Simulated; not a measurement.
# LiF (Fm-3m): V_F, q = −1, part 2 of 2

Aim: the structure, spin and electronic states of V_F in LiF (Fm-3m) with charge −1. The model is a cell of 54 host atoms with 1 F taken out.

Plane-wave PAW DFT, PBEsol; relaxation and single points of a defect supercell at fixed charge in a uniform background.

So far: The structure; Relaxation, PBEsol.

## Step 3: Single point on the relaxed structure

Level of this step: plane-wave PAW DFT, PBEsol; single point of a charged defect supercell on the structure relaxed with PBEsol; PAW set soft_1.

The relaxed structure is kept and the sampling changed to a 2×2×2 shifted mesh. This run also reports how far each state near the gap is spread.

The sampling is now a 2×2×2 shifted mesh.

File qm1.point/input.yaml:

```yaml
crystal:
  checkpoint: "../qm1.relax.run"
  host: checkpoint
total_charge: -1
basis:
  ecutwfc: 420
  xc_grid: 2
hamiltonian:
  xc: pbesol
  pseudopotentials: { kind: paw, paw: { folder: soft_1 }, xc_functional: pbe }
kpoints:
  mp_grid: { grid: [2, 2, 2], shift: [0.5, 0.5, 0.5] }
scf:
  occupations: { method: fermi_dirac, width: 0.01 }
  max_iter: 100
output:
  forces: true
  eigenvalues: true
  charged_corrections:
    epsilon: 2.09
    static_epsilon: 9.46
    defect_position: [0.5, 0.5, 0.5]
  eigenstates: { localisation: true }
  populations: true
  band_densities: [{ bands: [v1, v1] }, { bands: [c1, c1] }]
  write_density: true
  write_potential: true
  volumetric_format: npy
checkpoint:
  read: "../qm1.relax.run"
  write: "../qm1.point.run"
  compress: false
  write_wavefunctions: false
  write_every: 100000
```

Command:

```
dft run input.yaml --threads 4 --pin off --max-ram 7536MiB --backend cpu --events-out ev --progress --plain --runs-dir out
```

Numbers of over 12 decimals in the logs are rounded to 6 here.

What it wrote:

```text
[...]
crystal.checkpoint: the structure is that of <dir>, a `relax` run, at its step 4: its result, under pbesol at a charge of -1 e; 53 atoms read, 0 with a starting moment; crystal.structure_sha256 for this input is
[...]
Crystal: 53 atoms, lattice volume = 414.893 Å³
Basis set: ecut = 420 eV, 7991 PW (Γ), exchange–correlation on 120×120×120 points (8 copies of the dense FFT grid, shifted against one another)
Bands: 185, of which v1, the nominal top of the filled ones, is band 132 counted from 1 (131 counted from 0)
Symmetry: 1 space group operations
[...]
k-points: 4 of 8 (time reversal used)
[...]
Stability of the state it starts from, as read at its close in the unpolarized treatment: not read negative (Ritz values of 1 − χ₀K, real part plus size of imaginary part, from 1.1 to 1.1, by its mixing steps under no symmetry)
[...]
iter 1 solved again at ethr=1.67e-6 eV; its pass at ethr=3.10e-3 eV (dr2=4.42e-3 eV) is discarded
[...]
SCF iter   6: F=-26363.735314 eV  HF=-26363.735314 eV  |F-HF|=2.58e-8  |Δ(HF+E_count)|=   3.83e-7  Δρ=4.37e-6  dr2=6.68e-8  ethr=3.79e-11  ⟨swp⟩=19.2  Hψ=5929  notcnv=0
SCF 1 converged in 6 iterations: F = -26363.735314 eV  dr2 = 6.68e-8
[...]
SCF converged after 6 iterations
Free energy (F): -26363.735314 eV
[...]
Internal energy: -26363.735314 eV  (E = F + TS)
E sigma→0 (E₀):  -26363.735314 eV
Fermi energy:    9.664082 eV
[...]
--- Forces (eV/Å), atoms counted from 1 ---
  atom   1  Li     0.00023545    -0.00033095     0.00170487
  atom   2  F     -0.00103608    -0.00265699     0.00032289
  [... 7 atoms left out ...]
  atom  10  F      0.01048396    -0.01737005    -0.01131439
  [... 11 atoms left out ...]
  atom  22  F     -0.01855839     0.01575591    -0.01654979
  [... 1 atom left out ...]
  atom  24  F      0.00070241     0.02105291    -0.01874705
  [... 1 atom left out ...]
  atom  26  F     -0.01537553    -0.01258176     0.01251721
  [... 1 atom left out ...]
  atom  28  Li     0.00389089     0.01016112     0.05567434
  [... 3 atoms left out ...]
  atom  32  Li     0.01066325     0.05152894     0.00789773
  [... 1 atom left out ...]
  atom  34  Li    -0.05165676    -0.00886937    -0.00503369
  [... 9 atoms left out ...]
  atom  44  Li     0.05188874     0.00893288     0.00609503
  [... 1 atom left out ...]
  atom  46  Li    -0.00590595    -0.05505017    -0.01003197
  [... 3 atoms left out ...]
  atom  50  Li    -0.00485408    -0.00839208    -0.05381596
  [... 3 atoms left out ...]
  max |Σ_I F_I| component: 4.91e-5 eV/Å
--- Charged-cell corrections in eV (Makov–Payne, q = -1.000 e, ε = 2.090 of the electrons, 9.460 with the ions) ---
[...]
E_corr1          = +1.334042  (monopole, q²α_M/2εL)
  F Makov-Payne    = n/a  (the rows are of the electrons' constant alone; dft place-levels tells what screens the charge)
[...]
--- Band table (eV) ---
[...]
[... further k-points left out ...]
--- Löwdin populations: 53 sites ---
  site symbol       q [e]
     0     Li      2.2247
     1      F      7.7245
  [... 7 atoms left out ...]
     9      F      7.7325
  [... 11 atoms left out ...]
    21      F      7.7325
  [... 1 atom left out ...]
    23      F      7.7324
  [... 1 atom left out ...]
    25      F      7.7325
  [... 1 atom left out ...]
    27     Li      2.3920
  [... 3 atoms left out ...]
    31     Li      2.3925
  [... 1 atom left out ...]
    33     Li      2.3926
  [... 9 atoms left out ...]
    43     Li      2.3927
  [... 1 atom left out ...]
    45     Li      2.3923
  [... 3 atoms left out ...]
    49     Li      2.3922
  [... 3 atoms left out ...]
  spilling = 0.007443 (of n_electrons = 264.000000)
--- Band densities, each state counted as filled ---
  window                                       electrons  max residual (eV)  cut levels
  bands: [v1, v1]                               2.000000             2.5e-9           0
  bands: [c1, c1]                               2.000000             1.0e-4           0
```

Run time: 27 s. Hardware: 4 threads of Arm Neoverse V1, shared host; peak memory 1.6 GiB; 94 s of CPU time.

Under PBEsol at a 2×2×2 shifted mesh the largest force component on this structure is 0.06 eV/Å.

From eigenstates.tsv, first k-point; energies on the run's zero. The participation number counts the atoms that a state is spread over, of 53; bands count from 0.

```csv
spin,band,energy (eV),occupation,participation,largest share on,share
both,126,0.965,2.00,20.2,F12,0.07
both,127,0.984,2.00,20.9,F53,0.07
both,128,0.984,2.00,20.9,F16,0.07
both,129,1.056,2.00,26.9,F10,0.05
both,130,1.057,2.00,26.9,F22,0.05
both,131,8.307,2.00,9.3,Li32,0.13
both,132,10.902,0.00,48.4,Li1,0.03
both,133,11.646,0.00,45.4,Li32,0.03
both,134,11.949,0.00,37.3,Li32,0.05
both,135,11.949,0.00,37.3,Li34,0.05
both,136,12.127,0.00,48.7,F53,0.03
```

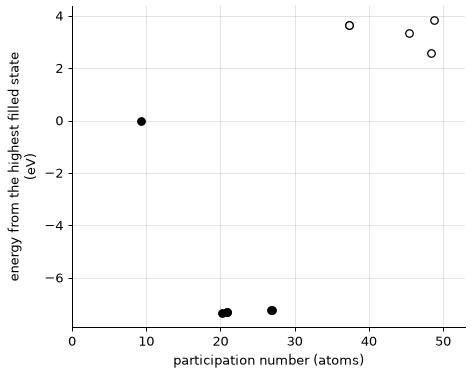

States next to the filling edge at the first k-point: energy against spread. Filled marks are occupied, open marks empty.

Under PBEsol at the first k-point of a 2×2×2 shifted mesh, the highest filled state is spread over 9 of 53 atoms, and the lowest empty one, 2.60 eV above it, is spread over 48 of 53 atoms.

Löwdin populations of the atoms near the centre, and their excess over far atoms of the same element, which can also hold differences between inequivalent host sites (the log counts sites from 0):

```csv
atom,distance from the centre (Å),electrons,excess
Li44,1.87,2.393,0.167
Li28,1.88,2.392,0.166
Li32,1.88,2.392,0.167
Li46,1.88,2.392,0.167
Li34,1.89,2.393,0.167
Li50,1.89,2.392,0.166
F22,2.84,7.732,0.008
F24,2.84,7.732,0.008
```

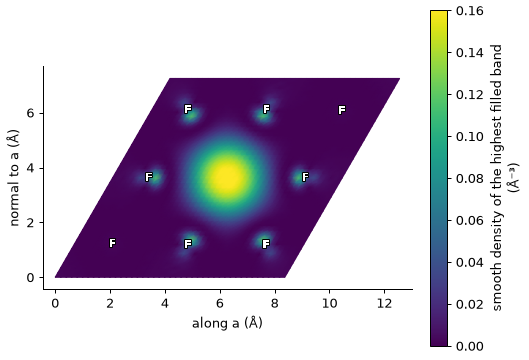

Smooth density of the highest filled band in the ac plane at fractional y = 0.500, through the centre, with atoms of F within 0.45 Å of it.

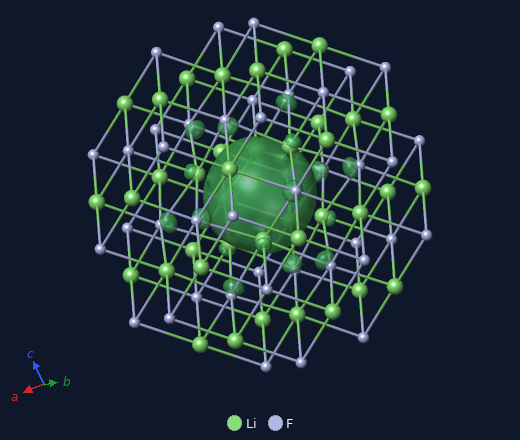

Surface of smooth density of the highest filled band = 0.038 Å⁻³, which holds about 70 % of the integral of its size. Atoms within 5.5 Å of the centre are drawn.

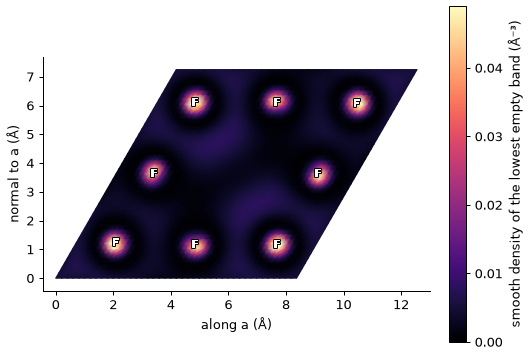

Smooth density of the lowest empty band in the ac plane at fractional y = 0.500, through the centre, with atoms of F within 0.45 Å of it.

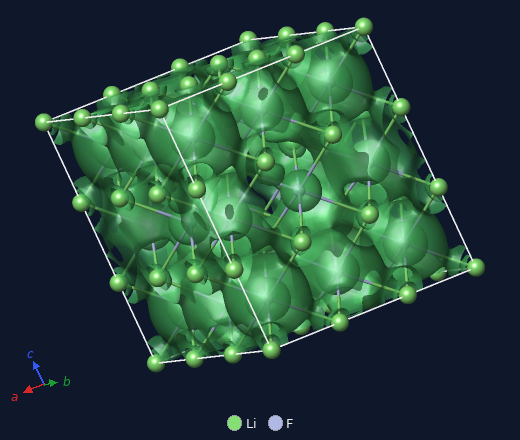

Surface of smooth density of the lowest empty band = 0.0048 Å⁻³, which holds about 70 % of the integral of its size. Bonds to atoms that aren't drawn are left out.

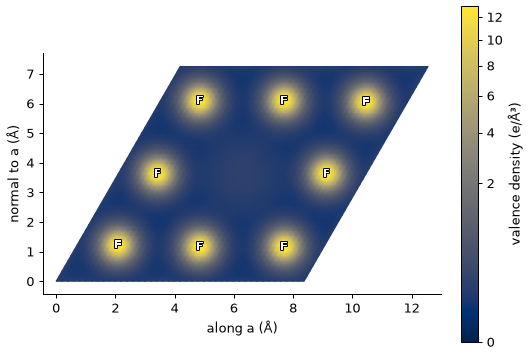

Valence density in the ac plane at fractional y = 0.500, through the centre, with atoms of F within 0.45 Å of it. It is the smooth field of the valence electrons, not physical close to the nuclei. The colour scale is stretched toward low values.

From the caveats of place-levels on the PBEsol run of this state at a 2×2×2 shifted mesh, each cut to its opening words:

- charge −1: its alignment with the host at atomic sites is doubtful: the cell is too small to show whether the defect's potential has decayed: take a larger one

## Step 4: Results

* charge: −1
* total moment: none, the run has no spin polarisation
* energy gained in the first finished relaxation of this state as set up: 0.92 eV, from the randomly displaced start
* largest displacement from the ideal sites: 0.09 Å
* atoms nearest to the centre: Li 1.87, Li 1.88, Li 1.88, Li 1.88, Li 1.89, Li 1.89 Å
* correction by place-levels, image charge and alignment (PBEsol): 0.53 eV
* highest filled state at the first k-point: spread over 9 of 53 atoms
* lowest empty state at the first k-point: 2.60 eV above it, spread over 48 of 53 atoms

**Reading.** At charge −1 the cell relaxes by 0.92 eV from its start (a figure that depends in part on that start) in its first finished relaxation; after the last one (PBEsol) atoms stand up to 0.09 Å from the ideal sites; at the first k-point the highest filled state is spread over 9 of 53 atoms and the lowest empty one lies 2.60 eV above it. place-levels (PBEsol) holds charge −1 at 0 μB, and puts (0/−1) at 7.66 eV above the valence top, with a gap of 9.48 eV. The energy fell by 0.920 eV from the randomly displaced start; against the sites as typed, Li34 ends farthest off, by 0.09 Å, once the mean shift is taken out. Against a neutral run at the same places, place-levels reads the difference in charge as narrow (0.66 Å where it is widest against the cell, wide from 1.18 Å); the carrier so read can be that of either run. Keep in mind: the images are only 8.4 Å apart; PBEsol makes the gap too small and tends to spread out bound carriers.

[Logs are printed without paths, hosts, clocks, repeated set-up lines and the standing remarks that a program may print on its own settings, such as how far it seeks lower states.]

[Hosts, paths, dates, database ids (printed as entryN), source tags and the programs' standing remarks are cut or masked in the printed files.]

[A defect's name tells the site on which it was built; relaxed atoms can leave that site.]

[For some hosts the program warned that the k-mesh of the response run may be too coarse for force constants and the static dielectric constant; such warnings are not shown here.]
